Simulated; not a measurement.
## Geometry relaxation, with input and output: SrLa2Al2O7 (part 1 of 2)

- system: SrLa2Al2O7 (I4/mmm, 12 atoms in the cell)
- method: DFT PBE, scalar-relativistic, plane waves, PAW, no spin polarisation

The structure derives from a Materials Project entry. It belongs to a series of runs on one base structure; here: Gd -> La on all its sites, cell and atoms relaxed.

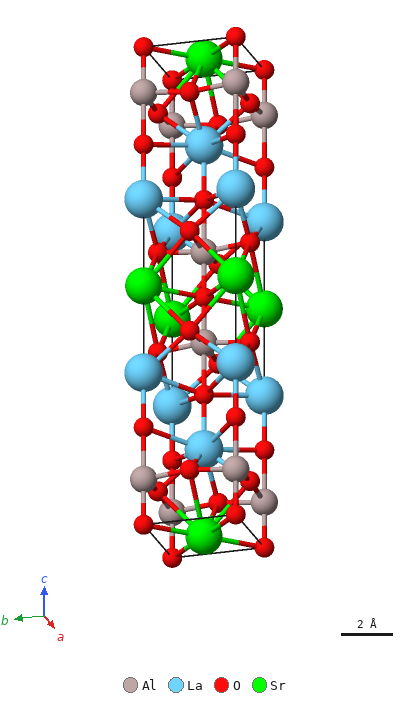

*The input geometry (ball-and-stick view of the cell 2 times as large as that of the calculation, set on its symmetry axes, seen at an oblique angle). An atom can appear more than once, as a periodic image.*

Input file
```yaml
crystal:
  lattice:
    - [-1.891849942, 1.891849942, 10.043458988]
    - [1.891849942, -1.891849942, 10.043458988]
    - [1.891849942, 1.891849942, -10.043458988]
  atoms:
    - { symbol: Al, position: [0.0950331569, 0.0950331569, 0.0] }
    - { symbol: Al, position: [0.9049668431, 0.9049668431, 0.0] }
    - { symbol: La, position: [0.6816911314, 0.6816911314, 0.0] }
    - { symbol: La, position: [0.3183088686, 0.3183088686, 0.0] }
    - { symbol: O, position: [0.3955676853, 0.8955676853, 0.5] }
    - { symbol: O, position: [0.8955676853, 0.3955676853, 0.5] }
    - { symbol: O, position: [0.6044323147, 0.1044323147, 0.5] }
    - { symbol: O, position: [0.1044323147, 0.6044323147, 0.5] }
    - { symbol: O, position: [0.7960793184, 0.7960793184, 0.0] }
    - { symbol: O, position: [0.2039206816, 0.2039206816, 0.0] }
    - { symbol: O, position: [0.0, 0.0, 0.0] }
    - { symbol: Sr, position: [0.5, 0.5, 0.0] }
basis:
  ecutwfc: 420
kpoints:
  mp_grid: { grid: [8, 8, 8] }
hamiltonian:
  xc: pbe
scf:
  occupations: { method: gaussian, width: 0.1 }
output:
  forces: true
  stress: true
  eigenvalues: true
relax:
  adjacent_minimum: "off"
  f_tol: 0.05
  max_steps: 50
  cell: { stress_tol: 0.5 }
```

Command:
```bash
dft run input.yaml --threads 8 --pin off --max-ram 14336MiB --backend cpu --events-out ev --progress --plain --runs-dir out
```

The program's output
```
basis.fft_grid_basis auto: the FFT boxes are laid along the combinations [[1, 0, 1], [0, 1, 1], [0, 0, 1]] of the cell's own vectors, 3.784, 3.784 and 10.394 Å long. The dense box has 27×27×72 points. Along the cell's own vectors, as sized, it would have 72×72×72, 7.11 times as many. Of the 16 symmetry operations that the crystal satisfies within crystal.symmetry.tolerance (time reversal apart; of a slab, those that keep its plane) the dense box along the cell's own vectors carries 16, and the one as laid loses 12 of those. basis.fft_grid_basis: typed keeps the cell's own vectors: state it where this run's energies or levels are differenced outside the engine with another run's, or held beside a run that keeps those vectors.
Engine: dft, aarch64-unknown-linux-gnu
Pseudopotentials: kind: paw
Pseudopotential: Al, paw, valence charge 3, recommended cutoff 420 eV (normal), Al.paw
Pseudopotential: La, paw, valence charge 11, recommended cutoff 420 eV (normal), La.paw
Pseudopotential: O, paw, valence charge 6, recommended cutoff 420 eV (normal), O.paw
Pseudopotential: Sr, paw, valence charge 10, recommended cutoff 420 eV (normal), Sr.paw
Functional definition: PBE
  parameter kappa = 0.804
  parameter beta = 0.06672455060314922
  exchange = pbe_x(kappa = kappa, mu = beta*pi^2/3)
  correlation = pbe_c(beta = beta)
Crystal: 12 atoms, lattice volume = 143.786 Å³
Basis set: ecut = 420 eV, 2797 PW (Γ), FFT grids on a1+a3, a2+a3, a3, exchange–correlation on 54×54×144 points (8 copies of the dense FFT grid, shifted against one another)
Bands: 52, of which v1, the nominal top of the filled ones, is band 40 counted from 1 (39 counted from 0)
Symmetry: 16 space group operations
Space group: I4/mmm (ITA 139), of the structure as read, at distance tolerance 5.2e-5 Å
k-points: 59 of 512
Non-local potential: Al, projectors of the file, l = 0: 2, l = 1: 2, l = 2: 1
Non-local potential: La, projectors of the file, l = 0: 3, l = 1: 2, l = 2: 2, l = 3: 3
Non-local potential: O, projectors of the file, l = 0: 2, l = 1: 2, l = 2: 1
Non-local potential: Sr, projectors of the file, l = 0: 3, l = 1: 2, l = 2: 2
PAW form: soft (Blöchl's): semilocal exchange-correlation on the pseudo side does not see the compensation charge
PAW one-centre angular grid: Al, 110 points (default); XC on 64 Gauss nodes
PAW one-centre angular grid: La, 590 points (default); XC on 64 Gauss nodes
PAW one-centre angular grid: O, 110 points (default); XC on 64 Gauss nodes
PAW one-centre angular grid: Sr, 110 points (default); XC on 64 Gauss nodes
Initial density: superposition of atomic densities (neutral atoms: chi_scale 0, normalization atom), corrected by the library's trained network
Initial wavefunctions: pseudopotential atomic-orbital guess
Functional: x = pbe(κ = 0.804, μ = 0.2195149727645171), c = pbe(β = 0.06672455060314922)
SCF iter   1: F=—  HF=-21112.151898 eV  |F-HF|=—  |Δ(HF+E_count)|=         —  Δρ=3.82e-3  dr2=6.68e-2  ethr=1.77e-3  ⟨swp⟩=7.8  Hψ=14133  notcnv=0
preconditioner: auto → Resta (q_TF=auto, 2.474 Å⁻¹)  ε∞=5.1  [insulator: Δε(μ)=3.343 eV  Ē_g=13.144 eV  σ=0.100 eV  W_gap=1.00  n_scr=42 (ndim 8)  ℏωp=26.6 eV  f_vac=0.000  D(μ)=0.00/eV (n_scr^D=0)  ε∞_Penn≈5.1]
SCF iter   2: F=—  HF=-21112.145361 eV  |F-HF|=—  |Δ(HF+E_count)|=   6.54e-3  Δρ=2.27e-3  dr2=1.53e-2  ethr=8.34e-5  ⟨swp⟩=2.1  Hψ=4759  notcnv=0  defer=11
SCF iter   3: F=—  HF=-21112.143013 eV  |F-HF|=—  |Δ(HF+E_count)|=   2.35e-3  Δρ=9.78e-4  dr2=5.32e-3  ethr=1.92e-5  ⟨swp⟩=2.1  Hψ=4101  notcnv=0  defer=11
SCF iter   4: F=—  HF=-21112.141887 eV  |F-HF|=—  |Δ(HF+E_count)|=   1.13e-3  Δρ=4.48e-4  dr2=2.60e-4  ethr=6.66e-6  ⟨swp⟩=2.1  Hψ=4396  notcnv=0  defer=11
SCF iter   5: F=—  HF=-21112.141869 eV  |F-HF|=—  |Δ(HF+E_count)|=   1.73e-5  Δρ=2.47e-4  dr2=7.16e-5  ethr=3.25e-7  ⟨swp⟩=2.0  Hψ=5008  notcnv=0  defer=11
SCF iter   6: F=—  HF=-21112.141829 eV  |F-HF|=—  |Δ(HF+E_count)|=   4.02e-5  Δρ=5.45e-5  dr2=4.73e-6  ethr=8.95e-8  ⟨swp⟩=2.0  Hψ=5002  notcnv=0  defer=29
SCF iter   7: F=—  HF=-21112.141830 eV  |F-HF|=—  |Δ(HF+E_count)|=   1.25e-6  Δρ=2.79e-5  dr2=8.94e-7  ethr=5.92e-9  ⟨swp⟩=2.8  Hψ=5018  notcnv=0  defer=29
SCF iter   8: F=—  HF=-21112.141831 eV  |F-HF|=—  |Δ(HF+E_count)|=   1.75e-7  Δρ=1.12e-5  dr2=1.63e-7  ethr=1.12e-9  ⟨swp⟩=2.0  Hψ=5008  notcnv=0  defer=29
SCF iter   9: F=-21112.141831 eV  HF=-21112.141831 eV  |F-HF|=7.29e-9  |Δ(HF+E_count)|=   1.88e-8  Δρ=2.51e-6  dr2=9.00e-9  ethr=1.25e-10  ⟨swp⟩=12.4  Hψ=15281  notcnv=0
SCF 1 converged in 9 iterations: F = -21112.141831 eV  dr2 = 9.00e-9
  greatest PAW one-centre occupation: 0.987 electrons in one spin orbital (limit 2), on the Sr atom at site 11 (counted from 0), in its partial waves of l = 0
relax step   1: F+E_penalty+E_count = -21112.14183067 eV  Δ(F+E_penalty+E_count) = +0.000e0 eV  max|allowed force component| = 7.769e-1 eV/Å  Δτ_max = 0.0000 Å  P = +5.943 GPa  Ω = 143.786 Å³  (9 SCF iters, dr2 threshold 1.00e-7 eV, accepted)
Crystal: 12 atoms, lattice volume = 150.106 Å³
Basis set: ecut = 420 eV, 2911 PW (Γ), FFT grids on a1+a3, a2+a3, a3, exchange–correlation on 54×54×144 points (8 copies of the dense FFT grid, shifted against one another)
Initial density: handed on by an earlier stage of this run
Initial wavefunctions: those handed on with the density
iter 1 solved again at ethr=2.10e-4 eV; its pass at ethr=3.10e-3 eV (dr2=1.68e-1 eV) is discarded
SCF iter   1: F=—  HF=-21112.119457 eV  |F-HF|=—  |Δ(HF+E_count)|=         —  Δρ=1.07e-2  dr2=1.70e-1  ethr=2.10e-4  ⟨swp⟩=1.5  Hψ=17593  notcnv=0
preconditioner: auto → Resta (q_TF=auto, 2.457 Å⁻¹)  ε∞=5.6  [insulator: Δε(μ)=1.718 eV  Ē_g=12.133 eV  σ=0.100 eV  W_gap=1.00  n_scr=44 (ndim 8)  ℏωp=26.1 eV  f_vac=0.000  D(μ)=0.00/eV (n_scr^D=0)  ε∞_Penn≈5.6]
SCF iter   2: F=—  HF=-21112.089074 eV  |F-HF|=—  |Δ(HF+E_count)|=   3.04e-2  Δρ=5.38e-3  dr2=4.26e-2  ethr=2.10e-4  ⟨swp⟩=2.9  Hψ=5148  notcnv=0
SCF iter   3: F=—  HF=-21112.084281 eV  |F-HF|=—  |Δ(HF+E_count)|=   4.79e-3  Δρ=2.79e-3  dr2=1.13e-2  ethr=5.33e-5  ⟨swp⟩=2.2  Hψ=5842  notcnv=0
SCF iter   4: F=—  HF=-21112.082520 eV  |F-HF|=—  |Δ(HF+E_count)|=   1.76e-3  Δρ=6.88e-4  dr2=5.81e-4  ethr=1.41e-5  ⟨swp⟩=2.1  Hψ=4516  notcnv=0
SCF iter   5: F=—  HF=-21112.082260 eV  |F-HF|=—  |Δ(HF+E_count)|=   2.60e-4  Δρ=4.40e-4  dr2=2.37e-4  ethr=7.26e-7  ⟨swp⟩=2.0  Hψ=5322  notcnv=0
SCF iter   6: F=—  HF=-21112.082226 eV  |F-HF|=—  |Δ(HF+E_count)|=   3.45e-5  Δρ=8.44e-5  dr2=1.21e-5  ethr=2.97e-7  ⟨swp⟩=2.0  Hψ=4355  notcnv=0
SCF iter   7: F=-21112.082232 eV  HF=-21112.082232 eV  |F-HF|=4.10e-7  |Δ(HF+E_count)|=   6.38e-6  Δρ=2.04e-5  dr2=7.59e-7  ethr=1.50e-9  ⟨swp⟩=9.5  Hψ=17241  notcnv=0
the search or the solves at the SCF's close seem to have found levels that the self-consistency loop had missed (the run counts 1). By its estimate they hold under 1e-12 electrons; where the run keeps them, the occupations were computed again with them
SCF 2 converged in 7 iterations: F = -21112.082232 eV  dr2 = 7.59e-7
relax step   2: F+E_penalty+E_count = -21112.08223247 eV  Δ(F+E_penalty+E_count) = +5.960e-2 eV  max|allowed force component| = 2.234e0 eV/Å  Δτ_max = 0.1299 Å  P = -3.845 GPa  Ω = 150.106 Å³  energy of the carried Pulay correction = -2.254e-2 eV  (7 SCF iters, dr2 threshold 1.20e-6 eV, rejected (line search))
Crystal: 12 atoms, lattice volume = 147.577 Å³
Basis set: ecut = 420 eV, 2895 PW (Γ), FFT grids on a1+a3, a2+a3, a3, exchange–correlation on 54×54×144 points (8 copies of the dense FFT grid, shifted against one another)
iter 1 solved again at ethr=1.28e-4 eV; its pass at ethr=3.10e-3 eV (dr2=1.02e-1 eV) is discarded
SCF iter   1: F=—  HF=-21112.397491 eV  |F-HF|=—  |Δ(HF+E_count)|=         —  Δρ=8.18e-3  dr2=1.04e-1  ethr=1.28e-4  ⟨swp⟩=1.3  Hψ=16368  notcnv=0
preconditioner: auto → Resta (q_TF=auto, 2.464 Å⁻¹)  ε∞=5.4  [insulator: Δε(μ)=3.065 eV  Ē_g=12.527 eV  σ=0.100 eV  W_gap=1.00  n_scr=42 (ndim 8)  ℏωp=26.3 eV  f_vac=0.000  D(μ)=0.00/eV (n_scr^D=0)  ε∞_Penn≈5.4]
SCF iter   2: F=—  HF=-21112.376729 eV  |F-HF|=—  |Δ(HF+E_count)|=   2.08e-2  Δρ=3.78e-3  dr2=1.89e-2  ethr=1.28e-4  ⟨swp⟩=2.4  Hψ=5241  notcnv=0
SCF iter   3: F=—  HF=-21112.373158 eV  |F-HF|=—  |Δ(HF+E_count)|=   3.57e-3  Δρ=1.80e-3  dr2=5.14e-3  ethr=2.36e-5  ⟨swp⟩=2.0  Hψ=5068  notcnv=0
SCF iter   4: F=—  HF=-21112.372228 eV  |F-HF|=—  |Δ(HF+E_count)|=   9.30e-4  Δρ=4.43e-4  dr2=2.69e-4  ethr=6.42e-6  ⟨swp⟩=2.0  Hψ=4659  notcnv=0
SCF iter   5: F=—  HF=-21112.372213 eV  |F-HF|=—  |Δ(HF+E_count)|=   1.54e-5  Δρ=2.49e-4  dr2=7.01e-5  ethr=3.37e-7  ⟨swp⟩=2.0  Hψ=5381  notcnv=0
SCF iter   6: F=—  HF=-21112.372035 eV  |F-HF|=—  |Δ(HF+E_count)|=   1.78e-4  Δρ=5.24e-5  dr2=3.42e-6  ethr=8.76e-8  ⟨swp⟩=2.0  Hψ=4672  notcnv=0
SCF iter   7: F=—  HF=-21112.372035 eV  |F-HF|=—  |Δ(HF+E_count)|=   5.17e-7  Δρ=3.36e-5  dr2=1.29e-6  ethr=4.27e-9  ⟨swp⟩=2.0  Hψ=5030  notcnv=0
SCF iter   8: F=—  HF=-21112.372035 eV  |F-HF|=—  |Δ(HF+E_count)|=   1.91e-7  Δρ=6.89e-6  dr2=6.80e-8  ethr=1.61e-9  ⟨swp⟩=2.0  Hψ=4975  notcnv=0
SCF iter   9: F=-21112.372035 eV  HF=-21112.372035 eV  |F-HF|=4.93e-9  |Δ(HF+E_count)|=   4.45e-8  Δρ=2.01e-6  dr2=7.37e-9  ethr=1.50e-11  ⟨swp⟩=9.9  Hψ=15837  notcnv=0
SCF 3 converged in 9 iterations: F = -21112.372035 eV  dr2 = 7.37e-9
relax step   3: F+E_penalty+E_count = -21112.37203521 eV  Δ(F+E_penalty+E_count) = -2.302e-1 eV  max|allowed force component| = 4.336e-1 eV/Å  Δτ_max = 0.0631 Å  P = +0.040 GPa  Ω = 147.577 Å³  energy of the carried Pulay correction = -1.364e-2 eV  (9 SCF iters, accepted)
Crystal: 12 atoms, lattice volume = 147.611 Å³
iter 1 solved again at ethr=4.71e-6 eV; its pass at ethr=3.10e-3 eV (dr2=3.77e-3 eV) is discarded
SCF iter   1: F=—  HF=-21112.398686 eV  |F-HF|=—  |Δ(HF+E_count)|=         —  Δρ=2.01e-3  dr2=4.02e-3  ethr=4.71e-6  ⟨swp⟩=2.2  Hψ=15172  notcnv=0
preconditioner: auto → Resta (q_TF=auto, 2.464 Å⁻¹)  ε∞=5.4  [insulator: Δε(μ)=2.955 eV  Ē_g=12.542 eV  σ=0.100 eV  W_gap=1.00  n_scr=44 (ndim 8)  ℏωp=26.3 eV  f_vac=0.000  D(μ)=0.00/eV (n_scr^D=0)  ε∞_Penn≈5.4]
SCF iter   2: F=—  HF=-21112.398320 eV  |F-HF|=—  |Δ(HF+E_count)|=   3.66e-4  Δρ=1.05e-3  dr2=1.06e-3  ethr=4.71e-6  ⟨swp⟩=2.0  Hψ=4652  notcnv=0
SCF iter   3: F=—  HF=-21112.398018 eV  |F-HF|=—  |Δ(HF+E_count)|=   3.02e-4  Δρ=5.08e-4  dr2=3.25e-4  ethr=1.32e-6  ⟨swp⟩=2.0  Hψ=4963  notcnv=0
SCF iter   4: F=—  HF=-21112.397990 eV  |F-HF|=—  |Δ(HF+E_count)|=   2.82e-5  Δρ=1.34e-4  dr2=2.31e-5  ethr=4.06e-7  ⟨swp⟩=2.0  Hψ=4893  notcnv=0
SCF iter   5: F=—  HF=-21112.397989 eV  |F-HF|=—  |Δ(HF+E_count)|=   1.24e-7  Δρ=5.83e-5  dr2=5.12e-6  ethr=2.88e-8  ⟨swp⟩=2.0  Hψ=5079  notcnv=0
SCF iter   6: F=-21112.397989 eV  HF=-21112.397989 eV  |F-HF|=4.20e-8  |Δ(HF+E_count)|=   3.46e-8  Δρ=1.29e-5  dr2=2.65e-7  ethr=1.50e-9  ⟨swp⟩=8.9  Hψ=14787  notcnv=0
SCF 4 converged in 6 iterations: F = -21112.397989 eV  dr2 = 2.65e-7
relax step   4: F+E_penalty+E_count = -21112.39798945 eV  Δ(F+E_penalty+E_count) = -2.595e-2 eV  max|allowed force component| = 2.772e-1 eV/Å  Δτ_max = 0.0255 Å  P = -0.233 GPa  Ω = 147.611 Å³  energy of the carried Pulay correction = -1.376e-2 eV  (6 SCF iters, dr2 threshold 1.20e-6 eV, accepted)
Crystal: 12 atoms, lattice volume = 147.670 Å³
iter 1 solved again at ethr=4.74e-6 eV; its pass at ethr=3.10e-3 eV (dr2=3.79e-3 eV) is discarded
SCF iter   1: F=—  HF=-21112.406611 eV  |F-HF|=—  |Δ(HF+E_count)|=         —  Δρ=1.89e-3  dr2=3.66e-3  ethr=4.74e-6  ⟨swp⟩=2.3  Hψ=15056  notcnv=0
preconditioner: auto → Resta (q_TF=auto, 2.463 Å⁻¹)  ε∞=5.4  [insulator: Δε(μ)=3.027 eV  Ē_g=12.538 eV  σ=0.100 eV  W_gap=1.00  n_scr=44 (ndim 8)  ℏωp=26.3 eV  f_vac=0.000  D(μ)=0.00/eV (n_scr^D=0)  ε∞_Penn≈5.4]
SCF iter   2: F=—  HF=-21112.406190 eV  |F-HF|=—  |Δ(HF+E_count)|=   4.21e-4  Δρ=8.96e-4  dr2=8.49e-4  ethr=4.58e-6  ⟨swp⟩=2.0  Hψ=4352  notcnv=0
SCF iter   3: F=—  HF=-21112.405723 eV  |F-HF|=—  |Δ(HF+E_count)|=   4.67e-4  Δρ=4.76e-4  dr2=2.60e-4  ethr=1.06e-6  ⟨swp⟩=2.5  Hψ=4673  notcnv=0
SCF iter   4: F=—  HF=-21112.405710 eV  |F-HF|=—  |Δ(HF+E_count)|=   1.31e-5  Δρ=1.28e-4  dr2=2.41e-5  ethr=3.25e-7  ⟨swp⟩=2.0  Hψ=4985  notcnv=0
SCF iter   5: F=—  HF=-21112.405710 eV  |F-HF|=—  |Δ(HF+E_count)|=   3.50e-7  Δρ=5.46e-5  dr2=5.02e-6  ethr=3.01e-8  ⟨swp⟩=2.1  Hψ=5042  notcnv=0
SCF iter   6: F=-21112.405710 eV  HF=-21112.405710 eV  |F-HF|=5.94e-8  |Δ(HF+E_count)|=   9.08e-8  Δρ=1.18e-5  dr2=2.29e-7  ethr=1.50e-9  ⟨swp⟩=9.1  Hψ=14807  notcnv=0
SCF 5 converged in 6 iterations: F = -21112.405710 eV  dr2 = 2.29e-7
relax step   5: F+E_penalty+E_count = -21112.40570990 eV  Δ(F+E_penalty+E_count) = -7.720e-3 eV  max|allowed force component| = 9.347e-2 eV/Å  Δτ_max = 0.0228 Å  P = -0.213 GPa  Ω = 147.670 Å³  energy of the carried Pulay correction = -1.397e-2 eV  (6 SCF iters, dr2 threshold 1.20e-6 eV, accepted)
Crystal: 12 atoms, lattice volume = 147.544 Å³
Basis set: ecut = 420 eV, 2879 PW (Γ), FFT grids on a1+a3, a2+a3, a3, exchange–correlation on 54×54×144 points (8 copies of the dense FFT grid, shifted against one another)
iter 1 solved again at ethr=1.24e-6 eV; its pass at ethr=3.10e-3 eV (dr2=9.96e-4 eV) is discarded
SCF iter   1: F=—  HF=-21112.408616 eV  |F-HF|=—  |Δ(HF+E_count)|=         —  Δρ=5.31e-4  dr2=9.88e-4  ethr=1.24e-6  ⟨swp⟩=2.2  Hψ=14807  notcnv=0
preconditioner: auto → Resta (q_TF=auto, 2.464 Å⁻¹)  ε∞=5.4  [insulator: Δε(μ)=2.941 eV  Ē_g=12.535 eV  σ=0.100 eV  W_gap=1.00  n_scr=44 (ndim 8)  ℏωp=26.3 eV  f_vac=0.000  D(μ)=0.00/eV (n_scr^D=0)  ε∞_Penn≈5.4]
SCF iter   2: F=—  HF=-21112.408445 eV  |F-HF|=—  |Δ(HF+E_count)|=   1.71e-4  Δρ=2.70e-4  dr2=2.38e-4  ethr=1.23e-6  ⟨swp⟩=2.0  Hψ=4348  notcnv=0
SCF iter   3: F=—  HF=-21112.407966 eV  |F-HF|=—  |Δ(HF+E_count)|=   4.79e-4  Δρ=2.02e-4  dr2=7.27e-5  ethr=2.98e-7  ⟨swp⟩=2.0  Hψ=4901  notcnv=0
SCF iter   4: F=—  HF=-21112.407951 eV  |F-HF|=—  |Δ(HF+E_count)|=   1.47e-5  Δρ=4.65e-5  dr2=2.69e-6  ethr=9.09e-8  ⟨swp⟩=2.1  Hψ=4692  notcnv=0
SCF iter   5: F=-21112.407951 eV  HF=-21112.407951 eV  |F-HF|=1.16e-7  |Δ(HF+E_count)|=   3.66e-7  Δρ=1.35e-5  dr2=2.09e-7  ethr=6.83e-10  ⟨swp⟩=8.8  Hψ=15717  notcnv=0
SCF 6 converged in 5 iterations: F = -21112.407951 eV  dr2 = 2.09e-7
relax step   6: F+E_penalty+E_count = -21112.40795053 eV  Δ(F+E_penalty+E_count) = -2.241e-3 eV  max|allowed force component| = 5.823e-2 eV/Å  Δτ_max = 0.0047 Å  P = -0.041 GPa  Ω = 147.544 Å³  energy of the carried Pulay correction = -1.352e-2 eV  (5 SCF iters, dr2 threshold 5.46e-7 eV, accepted)
Crystal: 12 atoms, lattice volume = 147.516 Å³
Basis set: ecut = 420 eV, 2871 PW (Γ), FFT grids on a1+a3, a2+a3, a3, exchange–correlation on 54×54×144 points (8 copies of the dense FFT grid, shifted against one another)
iter 1 solved again at ethr=2.03e-7 eV; its pass at ethr=3.10e-3 eV (dr2=1.63e-4 eV) is discarded
SCF iter   1: F=—  HF=-21112.409057 eV  |F-HF|=—  |Δ(HF+E_count)|=         —  Δρ=3.45e-4  dr2=1.54e-4  ethr=2.03e-7  ⟨swp⟩=3.1  Hψ=15567  notcnv=0
preconditioner: auto → Resta (q_TF=auto, 2.464 Å⁻¹)  ε∞=5.4  [insulator: Δε(μ)=2.959 eV  Ē_g=12.553 eV  σ=0.100 eV  W_gap=1.00  n_scr=44 (ndim 8)  ℏωp=26.3 eV  f_vac=0.000  D(μ)=0.00/eV (n_scr^D=0)  ε∞_Penn≈5.4]
SCF iter   2: F=—  HF=-21112.408596 eV  |F-HF|=—  |Δ(HF+E_count)|=   4.61e-4  Δρ=1.75e-4  dr2=4.68e-5  ethr=1.92e-7  ⟨swp⟩=2.3  Hψ=4323  notcnv=0
SCF iter   3: F=—  HF=-21112.408592 eV  |F-HF|=—  |Δ(HF+E_count)|=   4.52e-6  Δρ=1.11e-4  dr2=1.54e-5  ethr=5.85e-8  ⟨swp⟩=2.0  Hψ=4871  notcnv=0
SCF iter   4: F=—  HF=-21112.408589 eV  |F-HF|=—  |Δ(HF+E_count)|=   3.20e-6  Δρ=1.99e-5  dr2=5.01e-7  ethr=1.93e-8  ⟨swp⟩=2.0  Hψ=5010  notcnv=0
SCF iter   5: F=-21112.408588 eV  HF=-21112.408589 eV  |F-HF|=5.97e-8  |Δ(HF+E_count)|=  2.73e-10  Δρ=9.96e-6  dr2=1.22e-7  ethr=2.65e-10  ⟨swp⟩=8.2  Hψ=14143  notcnv=0
SCF 7 converged in 5 iterations: F = -21112.408588 eV  dr2 = 1.22e-7
relax step   7: F+E_penalty+E_count = -21112.40858845 eV  Δ(F+E_penalty+E_count) = -6.379e-4 eV  max|allowed force component| = 2.653e-2 eV/Å  Δτ_max = 0.0052 Å  P = +0.019 GPa  Ω = 147.516 Å³  energy of the carried Pulay correction = -1.342e-2 eV  (5 SCF iters, dr2 threshold 2.12e-7 eV, accepted)
Initial wavefunctions: pseudopotential atomic-orbital guess (no wavefunctions were taken with the density)
iter 1 solved again at ethr=5.76e-7 eV; its pass at ethr=3.10e-3 eV (dr2=4.61e-4 eV) is discarded
SCF iter   1: F=—  HF=-21112.426227 eV  |F-HF|=—  |Δ(HF+E_count)|=         —  Δρ=3.24e-4  dr2=1.96e-5  ethr=5.76e-7  ⟨swp⟩=4.7  Hψ=22542  notcnv=0
preconditioner: auto → Resta (q_TF=auto, 2.464 Å⁻¹)  ε∞=5.4  [insulator: Δε(μ)=2.966 eV  Ē_g=12.559 eV  σ=0.100 eV  W_gap=1.00  n_scr=44 (ndim 8)  ℏωp=26.3 eV  f_vac=0.000  D(μ)=0.00/eV (n_scr^D=0)  ε∞_Penn≈5.4]
SCF iter   2: F=—  HF=-21112.425966 eV  |F-HF|=—  |Δ(HF+E_count)|=   2.61e-4  Δρ=1.59e-4  dr2=5.83e-6  ethr=2.44e-8  ⟨swp⟩=2.0  Hψ=5315  notcnv=0
SCF iter   3: F=—  HF=-21112.426022 eV  |F-HF|=—  |Δ(HF+E_count)|=   5.57e-5  Δρ=6.84e-5  dr2=7.81e-7  ethr=7.28e-9  ⟨swp⟩=2.0  Hψ=4251  notcnv=0
SCF iter   4: F=—  HF=-21112.426033 eV  |F-HF|=—  |Δ(HF+E_count)|=   1.09e-5  Δρ=9.78e-6  dr2=1.10e-7  ethr=9.76e-10  ⟨swp⟩=2.0  Hψ=5245  notcnv=0
SCF iter   5: F=-21112.426033 eV  HF=-21112.426033 eV  |F-HF|=4.57e-9  |Δ(HF+E_count)|=   2.08e-8  Δρ=2.20e-6  dr2=4.51e-9  ethr=1.50e-11  ⟨swp⟩=4.7  Hψ=14177  notcnv=0
SCF 8 converged in 5 iterations: F = -21112.426033 eV  dr2 = 4.51e-9
relax step   8: F+E_penalty+E_count = -21112.42603273 eV  Δ(F+E_penalty+E_count) = -1.744e-2 eV  max|allowed force component| = 2.652e-2 eV/Å  Δτ_max = 0.0000 Å  P = +0.222 GPa  Ω = 147.516 Å³  stress off target by 3.68e-1 GPa  SCF on the basis re-selected at this cell (its energy is not comparable with the rows above)  (5 SCF iters)
```

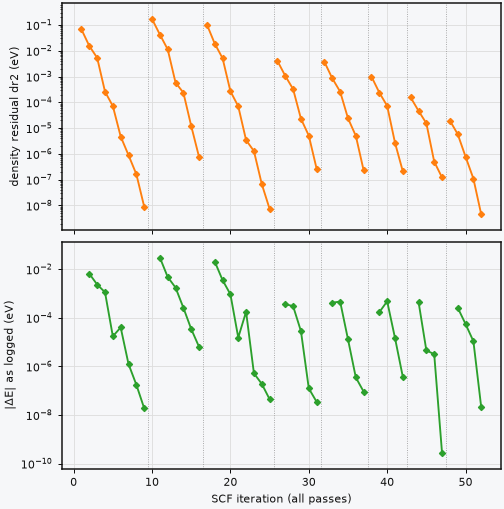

*Convergence of the self-consistent field: density residual dr2 and size of the energy change against the SCF iteration. The dotted lines part the SCF passes of the relaxation: geometry steps, rejected trials and re-solves on a re-selected basis.*

The 8 passes take 5 to 9 iterations each, 52 in all.

Cost: the PBE cell relaxation behind this (12 atoms in its input) needed 31 s on 8 threads of Arm Neoverse V2, with a peak memory of 0.92 GiB. The host was shared, so the time is rough. The program was a development build.
